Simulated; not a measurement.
# Preparing NaYS2 (R-3m) as a host crystal, part 2 of 2

Aim: the runs on the perfect crystal NaYS2 (R-3m) that a defect calculation needs first.

Plane-wave PAW DFT, LDA; relaxation of the host's cell and atoms (the session's first sound run).

So far: The starting structure; Host cell relaxation.

### Step 3. Defect free supercell relaxed from its symmetric sites

This step: plane-wave PAW DFT, LDA; relaxation of the defect-free supercell from its symmetric sites.

System of this step: NaYS2 (R-3m). Symmetry: R-3m, No. 166, trigonal system. Conventional cell: a = 3.897 Å, b = 3.897 Å, c = 19.357 Å, α = 90.00°, β = 90.00°, γ = 120.00°. Nearest to Na lie 6 S at 2.84 Å. Nearest to Y lie 6 S at 2.70 Å. Nearest to S lie 3 Y at 2.70 Å and 3 Na at 2.84 Å. Farther neighbours and most contacts between anions are not listed.

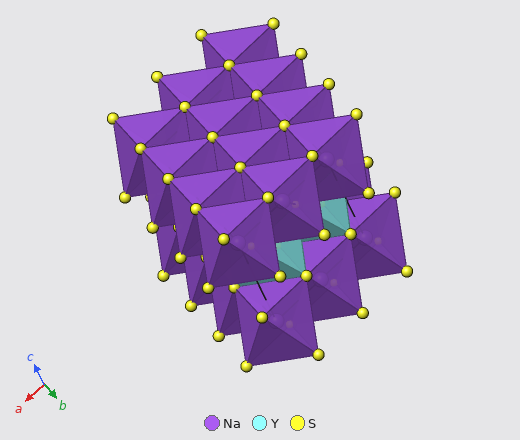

The cell of this step (sodium purple, yttrium teal, sulfur yellow). Some periodic images of atoms are drawn too.

Contents of pristine.symmetric/input.yaml:

```yaml
crystal:
  lattice:
    - [-3.8974019345, 6.750498168, -1.7e-08]
    - [-11.6922058034, 0.0, 0.0]
    - [-1.9487009672, 1.1250830443, 6.4523371845]
  atoms:
    - { symbol: Na, position: [0.0, 0.0, 0.0] }
    - { symbol: "Y", position: [0.25, 0.1666666667, 0.5] }
    - { symbol: S, position: [0.3781048546, 0.2520699031, 0.731370872] }
    - { symbol: S, position: [0.1218951454, 0.0812634302, 0.268629128] }
    - { symbol: Na, position: [0.0, 0.3333333333, 0.0] }
    - { symbol: "Y", position: [0.25, 0.5, 0.5] }
    - { symbol: S, position: [0.3781048546, 0.5854032364, 0.731370872] }
    - { symbol: S, position: [0.1218951454, 0.4145967636, 0.268629128] }
    - { symbol: Na, position: [0.0, 0.6666666667, 0.0] }
    - { symbol: "Y", position: [0.25, 0.8333333333, 0.5] }
    - { symbol: S, position: [0.3781048546, 0.9187365698, 0.731370872] }
    - { symbol: S, position: [0.1218951454, 0.7479300969, 0.268629128] }
    - { symbol: Na, position: [0.5, 0.0, 0.0] }
    - { symbol: "Y", position: [0.75, 0.1666666667, 0.5] }
    - { symbol: S, position: [0.8781048546, 0.2520699031, 0.731370872] }
    - { symbol: S, position: [0.6218951454, 0.0812634302, 0.268629128] }
    - { symbol: Na, position: [0.5, 0.3333333333, 0.0] }
    - { symbol: "Y", position: [0.75, 0.5, 0.5] }
    - { symbol: S, position: [0.8781048546, 0.5854032364, 0.731370872] }
    - { symbol: S, position: [0.6218951454, 0.4145967636, 0.268629128] }
    - { symbol: Na, position: [0.5, 0.6666666667, 0.0] }
    - { symbol: "Y", position: [0.75, 0.8333333333, 0.5] }
    - { symbol: S, position: [0.8781048546, 0.9187365698, 0.731370872] }
    - { symbol: S, position: [0.6218951454, 0.7479300969, 0.268629128] }
basis:
  ecutwfc: 420
  xc_grid: 2
hamiltonian:
  xc: lda
kpoints:
  mp_grid: { grid: [1, 1, 1], shift: [0.25, 0.25, 0.25] }
scf:
  occupations: { method: fermi_dirac, width: 0.01 }
  max_iter: 80
output:
  forces: true
relax:
  f_tol: 0.01
  max_steps: 60
  escape_saddle: false
checkpoint:
  write: "../pristine.symmetric.run"
  compress: false
  write_wavefunctions: false
  write_every: 100000
```

The run is started by

```
dft run input.yaml --threads 8 --pin off --max-ram 13189MiB --backend cpu --events-out ev --progress --plain --runs-dir out
```

Numbers of over 12 decimals in the logs are rounded to 6 here.

What it wrote:

```text
[...]
Crystal: 24 atoms, lattice volume = 509.271 Å³
Basis set: ecut = 420 eV, 9969 PW (Γ), exchange–correlation on 108×160×96 points (8 copies of the dense FFT grid, shifted against one another)
Bands: 120, of which v1, the nominal top of the filled ones, is band 96 counted from 1 (95 counted from 0)
Symmetry: 12 space group operations
[...]
k-points: 1
[...]
SCF iter   1: F=—  HF=-41753.299329 eV  |F-HF|=—  |Δ(HF+E_count)|=         —  Δρ=7.00e-3  dr2=2.15e-1  ethr=1.77e-3  ⟨swp⟩=6.0  Hψ=491  notcnv=0  defer=2
[...]
SCF iter   6: F=-41753.223782 eV  HF=-41753.223782 eV  |F-HF|=1.02e-7  |Δ(HF+E_count)|=   5.75e-7  Δρ=7.67e-6  dr2=2.40e-7  ethr=1.30e-9  ⟨swp⟩=4.0  Hψ=351  notcnv=0
SCF 1 converged in 6 iterations: F = -41753.223782 eV  dr2 = 2.40e-7
[...]
relax step   1: F+E_penalty+E_count = -41753.22378173 eV  Δ(F+E_penalty+E_count) = +0.000e0 eV  max|allowed force component| = 6.267e-2 eV/Å  Δτ_max = 0.0000 Å  (6 SCF iters, dr2 threshold 2.50e-6 eV, accepted)
[...]
relax step   2: F+E_penalty+E_count = -41753.22725174 eV  Δ(F+E_penalty+E_count) = -3.470e-3 eV  max|allowed force component| = 4.565e-2 eV/Å  Δτ_max = 0.0196 Å  (5 SCF iters, dr2 threshold 2.45e-7 eV, accepted)
relax step   3: F+E_penalty+E_count = -41753.22986598 eV  Δ(F+E_penalty+E_count) = -2.614e-3 eV  max|allowed force component| = 2.569e-3 eV/Å  Δτ_max = 0.0075 Å  (5 SCF iters, dr2 threshold 1.30e-7 eV, accepted)
[...]
SCF iter   2: F=-41753.229866 eV  HF=-41753.229866 eV  |F-HF|=5.31e-10  |Δ(HF+E_count)|=  7.71e-10  Δρ=8.28e-7  dr2=3.69e-9  ethr=4.59e-12  ⟨swp⟩=2.0  Hψ=220  notcnv=0
SCF 4 converged in 2 iterations: F = -41753.229866 eV  dr2 = 3.69e-9
relax step   4: F+E_penalty+E_count = -41753.22986598 eV  Δ(F+E_penalty+E_count) = -3.638e-10 eV  max|allowed force component| = 2.571e-3 eV/Å  Δτ_max = 0.0000 Å  (2 SCF iters, accepted)
SCF converged after 2 iterations
Free energy (F): -41753.229866 eV
[...]
Internal energy: -41753.229866 eV  (E = F + TS)
E sigma→0 (E₀):  -41753.229866 eV
Fermi energy:    7.233627 eV
[...]
--- Forces (eV/Å), atoms counted from 1 ---
  atom   1  Na     0.00000000     0.00000000    -0.00000000
  atom   2  Y      0.00000000     0.00000000     0.00000000
  atom   3  S      0.00080530     0.00112752    -0.00257055
  atom   4  S     -0.00080530    -0.00112752     0.00257055
  atom   5  Na     0.00000000     0.00000000    -0.00000000
  atom   6  Y      0.00000000    -0.00000000     0.00000000
  atom   7  S      0.00080530     0.00112752    -0.00257055
  atom   8  S     -0.00080530    -0.00112752     0.00257055
  atom   9  Na    -0.00000000     0.00000000    -0.00000000
  atom  10  Y      0.00000000     0.00000000     0.00000000
  atom  11  S      0.00080530     0.00112752    -0.00257055
  atom  12  S     -0.00080530    -0.00112752     0.00257055
  atom  13  Na     0.00000000    -0.00000000     0.00000000
  atom  14  Y      0.00000000     0.00000000     0.00000000
  atom  15  S      0.00080530     0.00112752    -0.00257055
  atom  16  S     -0.00080530    -0.00112752     0.00257055
  atom  17  Na     0.00000000    -0.00000000     0.00000000
  atom  18  Y      0.00000000     0.00000000     0.00000000
  atom  19  S      0.00080530     0.00112752    -0.00257055
  atom  20  S     -0.00080530    -0.00112752     0.00257055
  atom  21  Na     0.00000000     0.00000000    -0.00000000
  atom  22  Y     -0.00000000     0.00000000     0.00000000
  atom  23  S      0.00080530     0.00112752    -0.00257055
  atom  24  S     -0.00080530    -0.00112752     0.00257055
  max |Σ_I F_I| component: 1.30e-18 eV/Å
--- Relaxed structure (4 steps of the walk, 4 accepted, 0 SCFs on fresh bases) ---
  F+E_penalty+E_count = -41753.22986598 eV   max|allowed force component| = 2.571e-3 eV/Å
  atoms:
    - { symbol: Na, position: [0, 0, 0] }
    - { symbol: Y, position: [0.25, 0.166667, 0.500000] }
    - { symbol: S, position: [0.376675, 0.253192, 0.730862] }
    - { symbol: S, position: [0.123325, 0.080142, 0.269138] }
    - { symbol: Na, position: [0, 0.333333, 0] }
    - { symbol: Y, position: [0.25, 0.5, 0.500000] }
    - { symbol: S, position: [0.376675, 0.586525, 0.730862] }
    - { symbol: S, position: [0.123325, 0.413475, 0.269138] }
    - { symbol: Na, position: [0, 0.666667, 0] }
    - { symbol: Y, position: [0.25, 0.833333, 0.500000] }
    - { symbol: S, position: [0.376675, 0.919858, 0.730862] }
    - { symbol: S, position: [0.123325, 0.746808, 0.269138] }
    - { symbol: Na, position: [0.5, 1.3515929894034892e-17, 0] }
    - { symbol: Y, position: [0.750000, 0.166667, 0.5] }
    - { symbol: S, position: [0.876675, 0.253192, 0.730862] }
    - { symbol: S, position: [0.623325, 0.080142, 0.269138] }
    - { symbol: Na, position: [0.5, 0.333333, 0] }
    - { symbol: Y, position: [0.750000, 0.500000, 0.5] }
    - { symbol: S, position: [0.876675, 0.586525, 0.730862] }
    - { symbol: S, position: [0.623325, 0.413475, 0.269138] }
    - { symbol: Na, position: [0.5, 0.666667, 0] }
    - { symbol: Y, position: [0.750000, 0.833333, 0.5] }
    - { symbol: S, position: [0.876675, 0.919858, 0.730862] }
    - { symbol: S, position: [0.623325, 0.746808, 0.269138] }
```

Run time: 2.2 s. Hardware: 8 threads of Arm Neoverse V2, shared host; peak memory 0.7 GiB.

Relaxation path:

```tsv
step	energy less that of the first step (eV)	largest force component (eV/Å)
1	0.0000	0.0627
2	-0.0035	0.0457
3	-0.0061	0.0026
4	-0.0061	0.0026
```

Forces are held to the 12 operations that the run works with; a distortion that breaks them can't arise in this run.

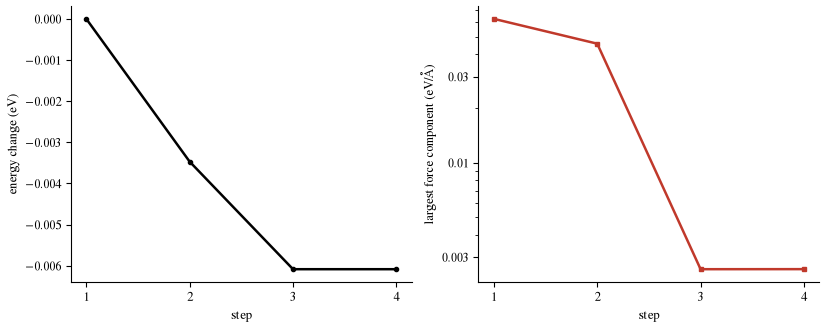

Energy and largest force along the relaxation.

The atoms that moved most (Å):

```tsv
atom	dx	dy	dz	length
S4	0.007	0.010	0.003	0.013
S16	0.007	0.010	0.003	0.013
S24	0.007	0.010	0.003	0.013
S11	-0.007	-0.010	-0.003	0.013
S23	-0.007	-0.010	-0.003	0.013
S8	0.007	0.010	0.003	0.013
S12	0.007	0.010	0.003	0.013
S15	-0.007	-0.010	-0.003	0.013
```

Final coordinates:

```xyz
24
Lattice="-3.8974 6.7505 0.0000 -11.6922 0.0000 0.0000 -1.9487 1.1251 6.4523" Properties=species:S:1:pos:R:3 pbc="T T T"
Na    0.0000    0.0000    0.0000
Y    -3.8974    2.2502    3.2262
S    -5.8527    3.3650    4.7158
S    -1.9422    1.1353    1.7366
Na   -3.8974    0.0000    0.0000
Y    -7.7948    2.2502    3.2262
S    -9.7501    3.3650    4.7158
S    -5.8396    1.1353    1.7366
Na   -7.7948    0.0000    0.0000
Y   -11.6922    2.2502    3.2262
S   -13.6475    3.3650    4.7158
S    -9.7370    1.1353    1.7366
Na   -1.9487    3.3752    0.0000
Y    -5.8461    5.6254    3.2262
S    -7.8014    6.7403    4.7158
S    -3.8909    4.5106    1.7366
Na   -5.8461    3.3752    0.0000
Y    -9.7435    5.6254    3.2262
S   -11.6988    6.7403    4.7158
S    -7.7883    4.5106    1.7366
Na   -9.7435    3.3752    0.0000
Y   -13.6409    5.6254    3.2262
S   -15.5962    6.7403    4.7158
S   -11.6857    4.5106    1.7366
```

The relaxation ends 0.3 meV an atom lower, with a largest force component of 0.0026 eV/Å.

### Step 4. Defect free supercell relaxed from displaced atoms

This step: plane-wave PAW DFT, LDA; relaxation of the defect-free supercell from random displacements, a test of the host's stability.

pristine.rattled/input.yaml, as its differences from pristine.symmetric/input.yaml of step 3:

```diff
@@ -44,6 +44,6 @@
   f_tol: 0.01
-  max_steps: 60
-  escape_saddle: false
+  max_steps: 120
+  random_displacement: { amplitude: 0.08, seed: 534 }
 checkpoint:
-  write: "../pristine.symmetric.run"
+  write: "../pristine.rattled.run"
   compress: false
```

What it wrote:

```text
[...]
Crystal: 24 atoms, lattice volume = 509.271 Å³
Basis set: ecut = 420 eV, 9969 PW (Γ), exchange–correlation on 108×160×96 points (8 copies of the dense FFT grid, shifted against one another)
Bands: 120, of which v1, the nominal top of the filled ones, is band 96 counted from 1 (95 counted from 0)
Symmetry: 1 space group operations
k-points: 1
[...]
SCF iter   1: F=—  HF=-41752.769273 eV  |F-HF|=—  |Δ(HF+E_count)|=         —  Δρ=7.02e-3  dr2=2.17e-1  ethr=1.77e-3  ⟨swp⟩=6.0  Hψ=485  notcnv=0  defer=5
[...]
SCF iter   6: F=-41752.693168 eV  HF=-41752.693169 eV  |F-HF|=5.70e-8  |Δ(HF+E_count)|=   9.11e-7  Δρ=7.90e-6  dr2=2.63e-7  ethr=1.30e-9  ⟨swp⟩=4.0  Hψ=352  notcnv=0
SCF 1 converged in 6 iterations: F = -41752.693168 eV  dr2 = 2.63e-7
[...]
relax step   1: F+E_penalty+E_count = -41752.69316847 eV  Δ(F+E_penalty+E_count) = +0.000e0 eV  max|allowed force component| = 1.148e0 eV/Å  Δτ_max = 0.0000 Å  (6 SCF iters, dr2 threshold 2.50e-6 eV, accepted)
[...]
relax step   2: F+E_penalty+E_count = -41752.68578262 eV  Δ(F+E_penalty+E_count) = +7.386e-3 eV  max|allowed force component| = 1.515e0 eV/Å  Δτ_max = 0.1947 Å  (5 SCF iters, dr2 threshold 8.23e-5 eV, rejected (line search))
relax step   3: F+E_penalty+E_count = -41753.22646108 eV  Δ(F+E_penalty+E_count) = -5.333e-1 eV  max|allowed force component| = 7.321e-2 eV/Å  Δτ_max = 0.0888 Å  (7 SCF iters, accepted)
relax step   4: F+E_penalty+E_count = -41753.10574867 eV  Δ(F+E_penalty+E_count) = +1.207e-1 eV  max|allowed force component| = 3.983e-1 eV/Å  Δτ_max = 0.1000 Å  (6 SCF iters, dr2 threshold 3.35e-7 eV, rejected (line search))
SCF iter   1: F=—  HF=-41753.248037 eV  |F-HF|=—  |Δ(HF+E_count)|=         —  Δρ=2.75e-3  dr2=5.24e-2  ethr=2.75e-4  ⟨swp⟩=4.0  Hψ=220  notcnv=0  defer=18
[...]
SCF iter   7: F=-41753.229796 eV  HF=-41753.229796 eV  |F-HF|=2.79e-9  |Δ(HF+E_count)|=  1.02e-10  Δρ=1.04e-6  dr2=8.86e-9  ethr=5.21e-11  ⟨swp⟩=4.0  Hψ=333  notcnv=0
SCF 5 converged in 7 iterations: F = -41753.229796 eV  dr2 = 8.86e-9
relax step   5: F+E_penalty+E_count = -41753.22979603 eV  Δ(F+E_penalty+E_count) = -3.335e-3 eV  max|allowed force component| = 8.461e-3 eV/Å  Δτ_max = 0.0154 Å  (7 SCF iters, accepted)
SCF converged after 7 iterations
Free energy (F): -41753.229796 eV
[...]
Internal energy: -41753.229796 eV  (E = F + TS)
E sigma→0 (E₀):  -41753.229796 eV
Fermi energy:    7.233878 eV
[...]
--- Forces (eV/Å), atoms counted from 1 ---
  atom   1  Na     0.00248024     0.00020356    -0.00115865
  atom   2  Y     -0.00271814    -0.00831936     0.00314708
  atom   3  S     -0.00114603     0.00240195     0.00156083
  atom   4  S      0.00197969    -0.00265560     0.00134871
  atom   5  Na    -0.00195555     0.00137388     0.00216345
  atom   6  Y     -0.00125213    -0.00489270     0.00729878
  atom   7  S      0.00192235     0.00450519    -0.00099857
  atom   8  S      0.00340256     0.00214731     0.00176237
  atom   9  Na    -0.00210861    -0.00054642    -0.00018325
  atom  10  Y     -0.00628427    -0.00445205    -0.00047552
  atom  11  S      0.00383154     0.00496146    -0.00234215
  atom  12  S      0.00163334    -0.00221416    -0.00387651
  atom  13  Na    -0.00072017    -0.00194027     0.00224669
  atom  14  Y      0.00712164     0.00733566    -0.00726137
  atom  15  S     -0.00062945    -0.00002908    -0.00341403
  atom  16  S     -0.00422665     0.00019815    -0.00040771
  atom  17  Na     0.00113247     0.00240064    -0.00084900
  atom  18  Y     -0.00022018    -0.00846123    -0.00140789
  atom  19  S      0.00038982     0.00574331    -0.00521383
  atom  20  S     -0.00513586     0.00034154     0.00118300
  atom  21  Na     0.00197272    -0.00177525     0.00221742
  atom  22  Y      0.00256679     0.00104303     0.00786715
  atom  23  S     -0.00134013     0.00547400     0.00001599
  atom  24  S     -0.00069666    -0.00284424    -0.00322179
  max |Σ_I F_I| component: 1.19e-6 eV/Å
--- Relaxed structure (5 steps of the walk, 3 accepted, 0 SCFs on fresh bases) ---
  F+E_penalty+E_count = -41753.22979603 eV   max|allowed force component| = 8.461e-3 eV/Å
  atoms:
    - { symbol: Na, position: [0.000820, 0.000345, -0.000889] }
    - { symbol: Y, position: [0.250997, 0.166828, 0.498761] }
    - { symbol: S, position: [0.377349, 0.253466, 0.729749] }
    - { symbol: S, position: [0.124100, 0.080374, 0.268248] }
    - { symbol: Na, position: [0.000706, 0.333516, -0.001118] }
    - { symbol: Y, position: [0.250925, 0.500243, 0.498766] }
    - { symbol: S, position: [0.377435, 0.586752, 0.729860] }
    - { symbol: S, position: [0.124022, 0.413797, 0.268077] }
    - { symbol: Na, position: [0.000813, 0.666824, -0.001021] }
    - { symbol: Y, position: [0.250856, 0.833488, 0.499143] }
    - { symbol: S, position: [0.377436, 0.920180, 0.729831] }
    - { symbol: S, position: [0.124197, 0.747081, 0.268199] }
    - { symbol: Na, position: [0.500935, 0.000141, -0.001122] }
    - { symbol: Y, position: [0.750656, 0.166976, 0.499305] }
    - { symbol: S, position: [0.877583, 0.253350, 0.729964] }
    - { symbol: S, position: [0.624156, 0.080386, 0.268117] }
    - { symbol: Na, position: [0.500555, 0.333693, -0.000971] }
    - { symbol: Y, position: [0.750986, 0.500132, 0.499183] }
    - { symbol: S, position: [0.877449, 0.586795, 0.729867] }
    - { symbol: S, position: [0.624164, 0.413645, 0.268200] }
    - { symbol: Na, position: [0.501007, 0.666987, -0.001138] }
    - { symbol: Y, position: [0.750845, 0.833623, 0.498785] }
    - { symbol: S, position: [0.877373, 0.920085, 0.729852] }
    - { symbol: S, position: [0.624167, 0.746951, 0.268335] }
```

The job ended after 4.6 s (8 threads; peak memory 0.67 GiB; 30 s of CPU time).

Step by step:

```tsv
step	energy less that of the first step (eV)	largest force component (eV/Å)
1	0.0000	1.1475
2	0.0074	1.5145
3	-0.5333	0.0732
4	-0.4126	0.3983
5	-0.5366	0.0085
```

Relaxation steps 2, 4 were tried and not accepted.

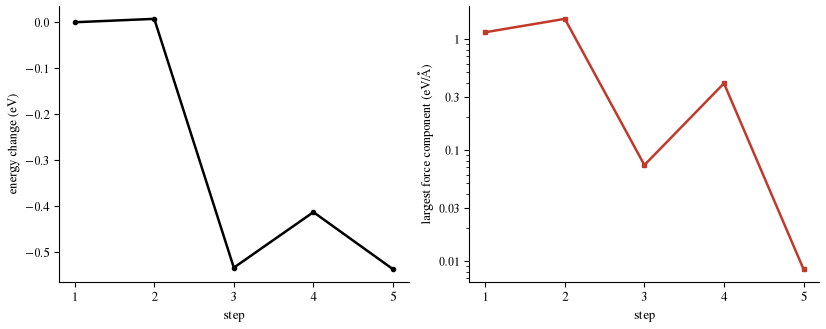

Energy and largest force along the relaxation.

The atoms that moved most (Å, from the sites as typed, ahead of the random displacement, the mean shift of all atoms taken out):

```tsv
atom	dx	dy	dz	length
S24	0.007	0.011	0.005	0.014
S3	-0.006	-0.011	-0.004	0.014
S11	-0.007	-0.011	-0.003	0.013
S20	0.007	0.010	0.004	0.013
S23	-0.006	-0.011	-0.003	0.013
S19	-0.007	-0.010	-0.003	0.013
S7	-0.006	-0.011	-0.003	0.013
S12	0.006	0.011	0.004	0.013
```

Final coordinates:

```xyz
24
Lattice="-3.8974 6.7505 0.0000 -11.6922 0.0000 0.0000 -1.9487 1.1251 6.4523" Properties=species:S:1:pos:R:3 pbc="T T T"
Na   -0.0055    0.0045   -0.0057
Y    -3.9008    2.2555    3.2182
S    -5.8563    3.3683    4.7086
S    -1.9461    1.1395    1.7308
Na   -3.9001    0.0035   -0.0072
Y    -7.7988    2.2550    3.2182
S    -9.7537    3.3690    4.7093
S    -5.8440    1.1388    1.7297
Na   -7.7978    0.0043   -0.0066
Y   -11.6957    2.2550    3.2206
S   -13.6522    3.3690    4.7091
S    -9.7417    1.1401    1.7305
Na   -1.9518    3.3803   -0.0072
Y    -5.8509    5.6291    3.2217
S    -7.8050    6.7454    4.7100
S    -3.8950    4.5150    1.7300
Na   -5.8506    3.3779   -0.0063
Y    -9.7473    5.6311    3.2209
S   -11.7030    6.7444    4.7094
S    -7.7917    4.5152    1.7305
Na   -9.7490    3.3808   -0.0073
Y   -13.6452    5.6298    3.2183
S   -15.5996    6.7438    4.7093
S   -11.6890    4.5153    1.7314
```

The relaxation ends 22 meV an atom lower than the displaced start, with a largest force component of 0.0085 eV/Å.

### Step 5. Results

| Item | Value |
| --- | --- |
| primitive cell vectors, lengths | 6.833, 6.833, 6.833 Å |
| supercell relaxed in its symmetry less the displaced and relaxed one | 0.000 eV |

In words: Step 2: First to last step the energy falls by 0.059 eV, across changes of basis; the largest move, 0.017 Å, is that of S4 and 1 other atom alike. Step 3: From the first step to the last the energy fell by 0.006 eV, and the largest move was 0.013 Å (S4 and 11 other atoms alike). Step 4: The energy fell by 0.537 eV from the randomly displaced start; against the sites as typed, S24 ends farthest off, by 0.01 Å, once the mean shift is taken out. The displaced cell ends within 0.01 eV of the symmetric one relaxed in its symmetry, so no lower structure shows in this supercell. All at zero temperature.

[Logs are printed without paths, hosts, clocks, repeated set-up lines and the standing remarks that a program may print on its own settings, such as how far it seeks lower states.]

[Hosts, paths, dates, database ids (printed as entryN), source tags and the programs' standing remarks are cut or masked in the printed files.]

[Runs of the host that timed out are not shown.]

[For some hosts the program warned that the k-mesh of the response run may be too coarse for force constants and the static dielectric constant; such warnings are not always shown.]
